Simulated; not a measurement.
# NaCl (Pm-3m): charge-density difference against the sublattices, by script

Aim: a charge-density difference against the sublattices, for NaCl (Pm-3m), run from a script.

Computed with an electronic-structure code, driven from Python. Level of theory: DFT PBE, plane waves, PAW.

## Step 1: The structure

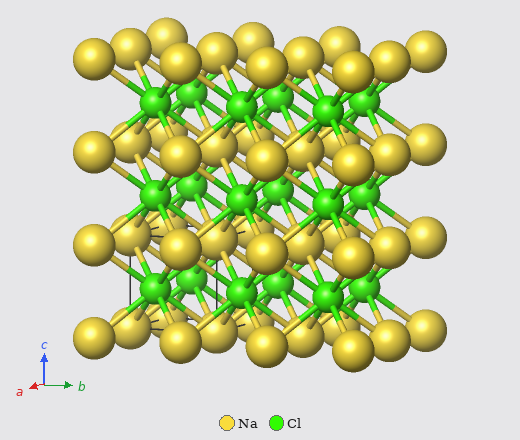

The starting structure, viewed slightly off an axis; sodium yellow, chlorine green. 2×3×3 cells are drawn. Atoms on cell faces are repeated.

The script holds or builds the structure itself.

## Step 2: The script

nacl.py reads:

```python
# -*- coding: utf-8 -*-
"""Charge transfer in NaCl from a density difference."""

import dft as az
import numpy as np

VECTORS = np.array([
    [2.86, 0.0, 0.0],
    [0.0, 2.86, 0.0],
    [0.0, 0.0, 2.86],
])
SITES = [
    ("Na", [0.0, 0.0, 0.0]),
    ("Cl", [0.5, 0.5, 0.5]),
]


def crystal_on(cell):
    crystal = az.Crystal(lattice=az.Lattice.of(cell))
    for symbol, position in SITES:
        crystal = crystal.atom(symbol, position)
    return crystal

# one cutoff and one grid for all runs, so that the fields can be subtracted
def solve(crystal):
    return (
        crystal.calculation()
        .functional("PBE")
        .occupations("Methfessel-Paxton", width=0.02)
        .scf(self_checks="low")
        .basis(460, grid_basis="typed")
        .kpoints(6, 6, 6)
        .density()
        .run(threads=1)
    )


whole = solve(crystal_on(VECTORS))
difference = whole.density().channels[0].density_e_per_ang3.copy()
binding = whole.report["free_energy_ev"]
for element in ["Na", "Cl"]:
    part = az.Crystal(lattice=az.Lattice.of(VECTORS))
    for symbol, position in SITES:
        if symbol == element:
            part = part.atom(symbol, position)
    alone = solve(part)
    difference -= alone.density().channels[0].density_e_per_ang3
    binding -= alone.report["free_energy_ev"]
    print(f"{element} sublattice: {alone.report['n_electrons']:g} electrons, {alone.report['n_iterations']} iterations")

voxel = abs(np.linalg.det(VECTORS)) / difference.size
print(f"energy of the crystal less its unpolarised sublattices: {binding / len(SITES):.4f} eV/atom")
print(f"net charge of the difference {difference.sum() * voxel:.5f} e, charge moved {0.5 * np.abs(difference).sum() * voxel:.3f} e")
print(f"extremes {difference.min():.4f} and {difference.max():.4f} e/A^3")
for (symbol, position) in SITES:
    index = tuple(int(round(p * n)) % n for p, n in zip(position, difference.shape))
    print(f"  change of the pseudo-density at the grid point nearest {symbol}: {difference[index]:+.4f} e/A^3")
```

## Step 3: The run

Launch:

```console
$ python nacl.py
```

Output:

```text
Na sublattice: 9 electrons, 4 iterations
Cl sublattice: 7 electrons, 5 iterations
energy of the crystal less its unpolarised sublattices: -1.0478 eV/atom
net charge of the difference 0.00000 e, charge moved 0.257 e
extremes -0.0975 and 0.0727 e/A^3
  change of the pseudo-density at the grid point nearest Na: +0.0213 e/A^3
  change of the pseudo-density at the grid point nearest Cl: -0.0975 e/A^3
```

It took 1.4 s on 1 thread of Arm Neoverse V2, shared host; peak memory 0.31 GiB.

## Step 4: What each run gave

One row for each of the 3 runs:

| run | system | energy (eV/atom) | volume (Å³/atom) | SCF cycles | CPU time (s) |
| --- | --- | --- | --- | --- | --- |
| 1 | NaCl (2 atoms) | -1283.4907 | 11.70 | 6 | 0.41 |
| 2 | Na (1 atom) | -1485.9797 | 23.39 | 4 | 0.21 |
| 3 | Cl (1 atom) | -1078.9062 | 23.39 | 5 | 0.25 |

Energies are free energies F = E - TS of the smeared occupations. Totals carry meaning only in balanced differences at one level of theory.

## Step 5: Outcome

| quantity | value |
| --- | --- |
| charge moved | 0.257 e |
| crystal less its sublattices | -1.0478 eV/atom |
| runs compared | 3 |

All 3 runs converged, in 4 to 6 cycles. What to keep in mind:
- The settings weren't tested for convergence.
- A cell with an odd number of electrons is run without spin, so a magnetic state may lie lower.
- The fields are valence quantities on the plane-wave grid; their values near the nuclei depend on the potentials.
- The structure is a deposited one; the phase is the one named, whichever is stable at ambient conditions.
- The fields are smooth valence densities, so values at the nuclei aren't all-electron ones; the sublattices are artificial, unpolarised references.
